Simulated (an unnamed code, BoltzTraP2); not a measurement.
# AgCl (Chlorargyrite): deformation potentials from strained cells

Wanted: volume and shear deformation potentials of AgCl (Chlorargyrite), with elastic constants from the same runs. The cell was relaxed beforehand at this level; its volume lies 6.2 % under that of the starting entry.

Method: DFT LDA, scalar-relativistic, plane waves, PAW, in the unnamed code.

The database entry behind the starting cell differs from later determinations by our own check (an axis about 1.4 % short against later determinations), so it need not match the best structure at ambient conditions.

## Step 1: Starting point

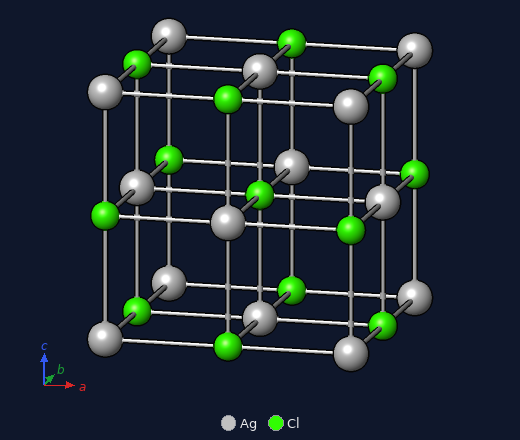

Start, viewed slightly off an axis; silver light grey, chlorine green. This picture shows the conventional cell, with its axes. Some periodic images of atoms are drawn too.

## Step 2: Tighter thresholds

The runs that follow take small differences, which need a base closer to rest than an ordinary relaxation gives.

The input, input.yaml:

```yaml
crystal:
  lattice:
    - [0.0, 2.6770675491, 2.6770675491]
    - [2.6770675491, 0.0, 2.6770675491]
    - [2.6770675491, 2.6770675491, 0.0]
  atoms:
    - { symbol: Ag, position: [0.0, 0.0, 0.0] }
    - { symbol: Cl, position: [0.5, 0.5, 0.5] }
kpoints:
  mp_grid: { grid: [8, 8, 8] }
hamiltonian:
  xc: lda
scf:
  occupations: { method: fixed }
output:
  forces: true
  stress: true
  eigenvalues: true
relax:
  adjacent_minimum: "off"
  f_tol: 0.001
  max_steps: 60
  cell: { stress_tol: 0.01 }
```

Started as:

```console
$ dft run input.yaml --threads 2 --pin off --max-ram 5120MiB --backend cpu --events-out ev --progress --plain --runs-dir out
```

Numbers of over 12 decimals in the logs are rounded to 6 here.

The log of the run:

```text
Engine: dft, aarch64-unknown-linux-gnu
Pseudopotentials: kind: paw
Pseudopotential: Ag, paw, valence charge 19, recommended cutoff 420 eV (normal), Ag.paw
Pseudopotential: Cl, paw, valence charge 7, recommended cutoff 420 eV (normal), Cl.paw
Functional definition: SPW92
  exchange = slater_x
  correlation = pw_c
Crystal: 2 atoms, lattice volume = 38.371 Å³
Basis set: ecut = 420 eV, 749 PW (Γ)
[...]
--- Relaxed structure (1 steps of the walk, 1 accepted, 1 SCFs on fresh bases) ---
  F+E_penalty+E_count = -8502.92785996 eV   max|allowed force component| = 4.700e-30 eV/Å   (the final SCF, on the basis selected at the relaxed cell)
  cell:  # Å, volume = 38.3714 Å³
    - [0.0, 2.6770675491, 2.6770675491]
    - [2.6770675491, 0.0, 2.6770675491]
    - [2.6770675491, 2.6770675491, 0.0]
  atoms:
    - { symbol: Ag, position: [0.0, 0.0, 0.0] }
    - { symbol: Cl, position: [0.5, 0.5, 0.5] }
[key lines of the parts left out:]
SCF converged after 5 iterations
Free energy (F): -8502.927860 eV
Fermi energy:    9.695937 eV
P = ⅓ Tr σ = 0.0025 GPa (0.025 kbar)
```

Elapsed: 1.3 s, on 2 threads of Arm Neoverse V2, shared host; peak memory 0.29 GiB; 2.4 s of CPU time.

Little changed from the start: no atom moved by 0.005 Å and no cell edge by 0.1 %.

This step gave:

```yaml
free_energy: -8502.9279 eV
pressure: 0.002508 GPa
energy_per_atom: -4251.4639 eV
volume_per_atom: 19.19 Å³
vbm_k: 0, 0, -0.5
cbm_k: 0, 0, 0
gap_on_the_ground_state_mesh: 0.6267 eV
direct_gap_on_the_ground_state_mesh: 3.340 eV
```

## Step 3: Curvature at the band edges

Central differences along 13 directions give the curvature at each extremum. Two step lengths are used, which the caption names.

input.yaml, the sections that differ from step 2:

```yaml
scf:
  occupations: { method: gaussian, width: 0.01 }
  n_extra_bands: 8
output:
  eigenvalues: true
  eigenstates:
    kpoints:
      - [0.0, 0.0, 0.0]
      - [0.0, 0.003408548, 0.003408548]
      - [0.003408548, 0.0, 0.003408548]
      - [0.003408548, 0.003408548, 0.0]
      - [0.002410208, 0.002410208, 0.004820415]
      - [-0.002410208, 0.002410208, 0.0]
      - [0.002410208, 0.004820415, 0.002410208]
      - [-0.002410208, 0.0, 0.002410208]
      [... 98 more points cut here ...]
checkpoint:
  read: start.run
  write: ck
  compress: false
  write_wavefunctions: false
  write_every: 100000
# crystal, kpoints, hamiltonian: as in step 2
# relax: removed
```

The log of the run:

```text
[...]
Crystal: 2 atoms, lattice volume = 38.371 Å³
Basis set: ecut = 420 eV, 749 PW (Γ)
Bands: 21, of which v1, the nominal top of the filled ones, is band 13 counted from 1 (12 counted from 0)
Symmetry: 48 space group operations
[...]
k-points: 29 of 512
[...]
--- Band table (eV; the first three rows and the last of 29) ---
  k-point 0: bands = [... 9 lower, 6.7387, 6.9417, 6.9417, 6.9417, 10.3226, 20.2021, 20.2021, 20.2021, ... 4 higher]
  k-point 1: bands = [... 9 lower, 6.7643, 7.0743, 7.7911, 7.7911, 11.1309, 18.8146, 19.9095, 19.9095, ... 4 higher]
  k-point 2: bands = [... 9 lower, 6.9319, 7.2501, 8.7041, 8.7041, 12.5233, 17.2198, 18.5602, 18.5602, ... 4 higher]
  k-point 28: bands = [... 9 lower, 7.2824, 7.3411, 7.3763, 8.1651, 13.8171, 17.3519, 17.3519, 17.4719, ... 4 higher]
[key lines of the parts left out:]
SCF converged after 2 iterations
Free energy (F): -8502.927860 eV
Fermi energy:    10.009440 eV
```

The job ended after 2.2 s (2 threads; peak memory 0.28 GiB).

Numbers from this step:

- gap: 0.6267 eV
- least direct gap at the extrema: 3.381 eV

Principal masses from central differences at 0.008 and 0.03 1/Å; none where several bands meet, where no mass tensor could be fitted or where the gap at the point is too small for a parabola. Band extrema:

```tsv
band	point	k1	k2	k3	valleys in the zone	degeneracy	E - E_VBM (eV)	direct gap there (eV)	m1 (m_e)	m2 (m_e)	m3 (m_e)	DOS mass of one valley (m_e)	conductivity mass (m_e)	non-parabolicity (1/eV)
conduction	Γ	0	0	0	1	1	0.6267	3.381	0.245	0.245	0.245	0.245	0.245	-
valence	L	0	0	-0.5	4	2	0	3.652	-	-	-	-	-	-
```

The refined gap is 0.627 eV, within a few meV of the value on the ground-state mesh.

## Step 4: Strained cell: uniform, +0.5 %

Uniform scaling of the cell gives the volume potentials and the stiffness against it.

The cell differs from the one that the last finished run ended in (a 3.786 → 3.805 Å, b 3.786 → 3.805 Å, c 3.786 → 3.805 Å).

The input, input.yaml:

```yaml
crystal:
  lattice:
    - [0.0, 2.6904528868, 2.6904528868]
    - [2.6904528868, 0.0, 2.6904528868]
    - [2.6904528868, 2.6904528868, 0.0]
  atoms:
    - { symbol: Ag, position: [0.0, 0.0, 0.0] }
    - { symbol: Cl, position: [0.5, 0.5, 0.5] }
kpoints:
  mp_grid: { grid: [8, 8, 8] }
hamiltonian:
  xc: lda
scf:
  occupations: { method: gaussian, width: 0.01 }
  n_extra_bands: 7
output:
  forces: true
  stress: true
  eigenvalues: true
  eigenstates:
    kpoints:
      - [0.0, 0.0, 0.0]
      - [0.0, 0.5, 0.0]
      - [0.5, 0.0, 0.0]
      - [0.0, 0.0, 0.5]
      - [0.5, 0.5, 0.5]
  write_potential: true
  volumetric_format: npy
```

The log of the run:

```text
[...]
Crystal: 2 atoms, lattice volume = 38.950 Å³
Basis set: ecut = 420 eV, 749 PW (Γ)
Bands: 20, of which v1, the nominal top of the filled ones, is band 13 counted from 1 (12 counted from 0)
Symmetry: 48 space group operations
[...]
k-points: 29 of 512
[...]
k-point 0: bands = [... 9 lower, 6.5308, 6.7252, 6.7252, 6.7252, 10.0348, 19.9293, 19.9293, 19.9293, ... 3 higher]
  k-point 1: bands = [... 9 lower, 6.5554, 6.8547, 7.5577, 7.5577, 10.8351, 18.5477, 19.6318, 19.6318, ... 3 higher]
  k-point 2: bands = [... 9 lower, 6.7172, 7.0259, 8.4490, 8.4490, 12.2206, 16.9428, 18.2862, 18.2862, ... 3 higher]
  k-point 28: bands = [... 9 lower, 7.0576, 7.1122, 7.1393, 7.9270, 13.5121, 17.0702, 17.0702, 17.1815, ... 3 higher]
[key lines of the parts left out:]
SCF converged after 7 iterations
Free energy (F): -8502.926037 eV
Fermi energy:    9.724338 eV
P = ⅓ Tr σ = -0.9971 GPa (-9.971 kbar)
```

The job ended after 0.99 s (2 threads; peak memory 0.28 GiB; 1.8 s of CPU time).

From the run's Fermi level; bands 1 to 13 are filled. Levels at the listed points:

```tsv
k1	k2	k3	band 11 (eV)	band 12 (eV)	band 13 (eV)	band 14 (eV)	band 15 (eV)	band 16 (eV)
0	0	0	-2.999	-2.999	-2.999	0.3105	10.21	10.21
0	0.5	0	-2.393	-0.3108	-0.3108	3.386	6.524	6.877
0.5	0	0	-2.393	-0.3108	-0.3108	3.386	6.524	6.877
0	0	0.5	-2.393	-0.3108	-0.3108	3.386	6.524	6.877
0.5	0.5	0.5	-2.393	-0.3108	-0.3108	3.386	6.524	6.877
```

The pressure is -1.00 GPa.

The run ends at a pressure of -1.00 GPa.

## Step 5: Strained cell: uniform, -0.5 %

The same strain reversed: the difference of the two runs gives the linear term.

The cell differs from the one that the last finished run ended in (a 3.805 → 3.767 Å, b 3.805 → 3.767 Å, c 3.805 → 3.767 Å).

input.yaml, as its differences from that of step 4:

```diff
@@ -2,5 +2,5 @@
   lattice:
-    - [0.0, 2.6904528868, 2.6904528868]
-    - [2.6904528868, 0.0, 2.6904528868]
-    - [2.6904528868, 2.6904528868, 0.0]
+    - [0.0, 2.6636822114, 2.6636822114]
+    - [2.6636822114, 0.0, 2.6636822114]
+    - [2.6636822114, 2.6636822114, 0.0]
   atoms:
```

The log of the run:

```text
[...]
Crystal: 2 atoms, lattice volume = 37.799 Å³
Basis set: ecut = 420 eV, 725 PW (Γ)
Bands: 20, of which v1, the nominal top of the filled ones, is band 13 counted from 1 (12 counted from 0)
Symmetry: 48 space group operations
[...]
k-points: 29 of 512
[...]
k-point 0: bands = [... 9 lower, 6.9499, 7.1632, 7.1632, 7.1632, 10.6177, 20.4805, 20.4805, 20.4805, ... 3 higher]
  k-point 1: bands = [... 9 lower, 6.9766, 7.2981, 8.0291, 8.0291, 11.4340, 19.0864, 20.1922, 20.1922, ... 3 higher]
  k-point 2: bands = [... 9 lower, 7.1502, 7.4783, 8.9644, 8.9644, 12.8326, 17.5021, 18.8393, 18.8393, ... 3 higher]
  k-point 28: bands = [... 9 lower, 7.5111, 7.5742, 7.6178, 8.4076, 14.1284, 17.6385, 17.6385, 17.7681, ... 3 higher]
[key lines of the parts left out:]
SCF converged after 7 iterations
Free energy (F): -8502.925937 eV
Fermi energy:    10.301189 eV
P = ⅓ Tr σ = 1.0887 GPa (10.887 kbar)
```

It took 0.99 s on 2 threads; peak memory 0.28 GiB.

From the run's Fermi level; bands 1 to 13 are filled. Levels at the listed points:

```tsv
k1	k2	k3	band 11 (eV)	band 12 (eV)	band 13 (eV)	band 14 (eV)	band 15 (eV)	band 16 (eV)
0	0	0	-3.138	-3.138	-3.138	0.3165	10.18	10.18
0	0.5	0	-2.498	-0.3168	-0.3168	3.288	6.704	6.798
0.5	0	0	-2.498	-0.3168	-0.3168	3.288	6.704	6.798
0	0	0.5	-2.498	-0.3168	-0.3168	3.288	6.704	6.798
0.5	0.5	0.5	-2.498	-0.3168	-0.3168	3.288	6.704	6.798
```

The pressure is 1.09 GPa.

The run ends at a pressure of 1.09 GPa.

## Step 6: Strained cell: along z, +0.5 %

A stretch along z lowers the symmetry: it can split degenerate edges and shift valleys on the z axis against those on x and y.

The cell differs from the one that the last finished run ended in (a 3.767 → 3.795 Å, b 3.767 → 3.795 Å, c 3.767 → 3.786 Å).

input.yaml, as its differences from that of step 5:

```diff
@@ -2,5 +2,5 @@
   lattice:
-    - [0.0, 2.6636822114, 2.6636822114]
-    - [2.6636822114, 0.0, 2.6636822114]
-    - [2.6636822114, 2.6636822114, 0.0]
+    - [0.0, 2.6770675491, 2.6904528868]
+    - [2.6770675491, 0.0, 2.6904528868]
+    - [2.6770675491, 2.6770675491, 0.0]
   atoms:
```

The log of the run:

```text
[...]
Crystal: 2 atoms, lattice volume = 38.563 Å³
Basis set: ecut = 420 eV, 749 PW (Γ)
Bands: 20, of which v1, the nominal top of the filled ones, is band 13 counted from 1 (12 counted from 0)
Symmetry: 16 space group operations
[...]
k-points: 59 of 512
[...]
k-point 0: bands = [... 9 lower, 6.6703, 6.8628, 6.8628, 6.8815, 10.2263, 20.1036, 20.1145, 20.1145, ... 3 higher]
  k-point 1: bands = [... 9 lower, 6.6982, 7.0007, 7.7121, 7.7137, 11.0319, 18.7251, 19.7992, 19.8339, ... 3 higher]
  k-point 2: bands = [... 9 lower, 6.8619, 7.1750, 8.6112, 8.6261, 12.4221, 17.1265, 18.4383, 18.4994, ... 3 higher]
  k-point 58: bands = [... 9 lower, 6.9079, 7.2644, 7.2644, 7.4257, 11.5107, 17.2683, 18.3032, 21.3935, ... 3 higher]
[key lines of the parts left out:]
SCF converged after 7 iterations
Free energy (F): -8502.927575 eV
Fermi energy:    9.922791 eV
P = ⅓ Tr σ = -0.3361 GPa (-3.361 kbar)
```

The job ended after 1.6 s (2 threads; peak memory 0.31 GiB).

From the run's Fermi level; bands 1 to 13 are filled. Levels at the listed points:

```tsv
k1	k2	k3	band 11 (eV)	band 12 (eV)	band 13 (eV)	band 14 (eV)	band 15 (eV)	band 16 (eV)
0	0	0	-3.06	-3.06	-3.041	0.3035	10.18	10.19
0	0.5	0	-2.436	-0.3392	-0.3037	3.346	6.575	6.816
0.5	0	0	-2.436	-0.3392	-0.3037	3.346	6.575	6.816
0	0	0.5	-2.436	-0.3392	-0.3037	3.346	6.575	6.816
0.5	0.5	0.5	-2.436	-0.3392	-0.3037	3.346	6.575	6.816
```

At this level the gap is 0.61 eV on the k-mesh of the self-consistent run, which can miss the band edges.

## Step 7: Strained cell: along z, -0.5 %

The opposite sign, so that central differences cancel the even orders.

The cell differs from the one that the last finished run ended in (a 3.795 → 3.776 Å, b 3.795 → 3.776 Å, γ 59.8 → 60.2°).

input.yaml, as its differences from that of step 6:

```diff
@@ -2,4 +2,4 @@
   lattice:
-    - [0.0, 2.6770675491, 2.6904528868]
-    - [2.6770675491, 0.0, 2.6904528868]
+    - [0.0, 2.6770675491, 2.6636822114]
+    - [2.6770675491, 0.0, 2.6636822114]
     - [2.6770675491, 2.6770675491, 0.0]
```

The log of the run:

```text
[...]
Crystal: 2 atoms, lattice volume = 38.180 Å³
Basis set: ecut = 420 eV, 733 PW (Γ)
Bands: 20, of which v1, the nominal top of the filled ones, is band 13 counted from 1 (12 counted from 0)
Symmetry: 16 space group operations
[...]
k-points: 59 of 512
[...]
k-point 0: bands = [... 9 lower, 6.8101, 7.0023, 7.0214, 7.0214, 10.4206, 20.2912, 20.2912, 20.3016, ... 3 higher]
  k-point 1: bands = [... 9 lower, 6.8387, 7.1485, 7.8692, 7.8708, 11.2316, 18.9047, 19.9861, 20.0206, ... 3 higher]
  k-point 2: bands = [... 9 lower, 7.0063, 7.3258, 8.7830, 8.7979, 12.6261, 17.3129, 18.6217, 18.6848, ... 3 higher]
  k-point 58: bands = [... 9 lower, 7.0663, 7.4172, 7.4172, 7.5930, 11.6691, 17.3992, 18.5926, 21.5915, ... 3 higher]
[key lines of the parts left out:]
SCF converged after 7 iterations
Free energy (F): -8502.927558 eV
Fermi energy:    10.115153 eV
P = ⅓ Tr σ = 0.3586 GPa (3.586 kbar)
```

It took 1.5 s on 2 threads; peak memory 0.31 GiB; 2.9 s of CPU time.

From the run's Fermi level; bands 1 to 13 are filled. Levels at the listed points:

```tsv
k1	k2	k3	band 11 (eV)	band 12 (eV)	band 13 (eV)	band 14 (eV)	band 15 (eV)	band 16 (eV)
0	0	0	-3.113	-3.094	-3.094	0.3054	10.18	10.18
0	0.5	0	-2.471	-0.3415	-0.3056	3.313	6.635	6.789
0.5	0	0	-2.471	-0.3415	-0.3056	3.313	6.635	6.789
0	0	0.5	-2.471	-0.3415	-0.3056	3.313	6.635	6.789
0.5	0.5	0.5	-2.471	-0.3415	-0.3056	3.313	6.635	6.789
```

The run ends at a pressure of 0.36 GPa.

(Part 1 of 2 ends here.)

[Launcher and loader lines and one remark on files are left out of these logs.]

[Logs are printed without paths, hosts, clocks, repeated set-up lines and the standing remarks that a program may print on its own settings, such as how far it seeks lower states.]

[Hosts, paths, dates, database ids (printed as entryN), source tags and the programs' standing remarks are cut or masked in the printed files.]
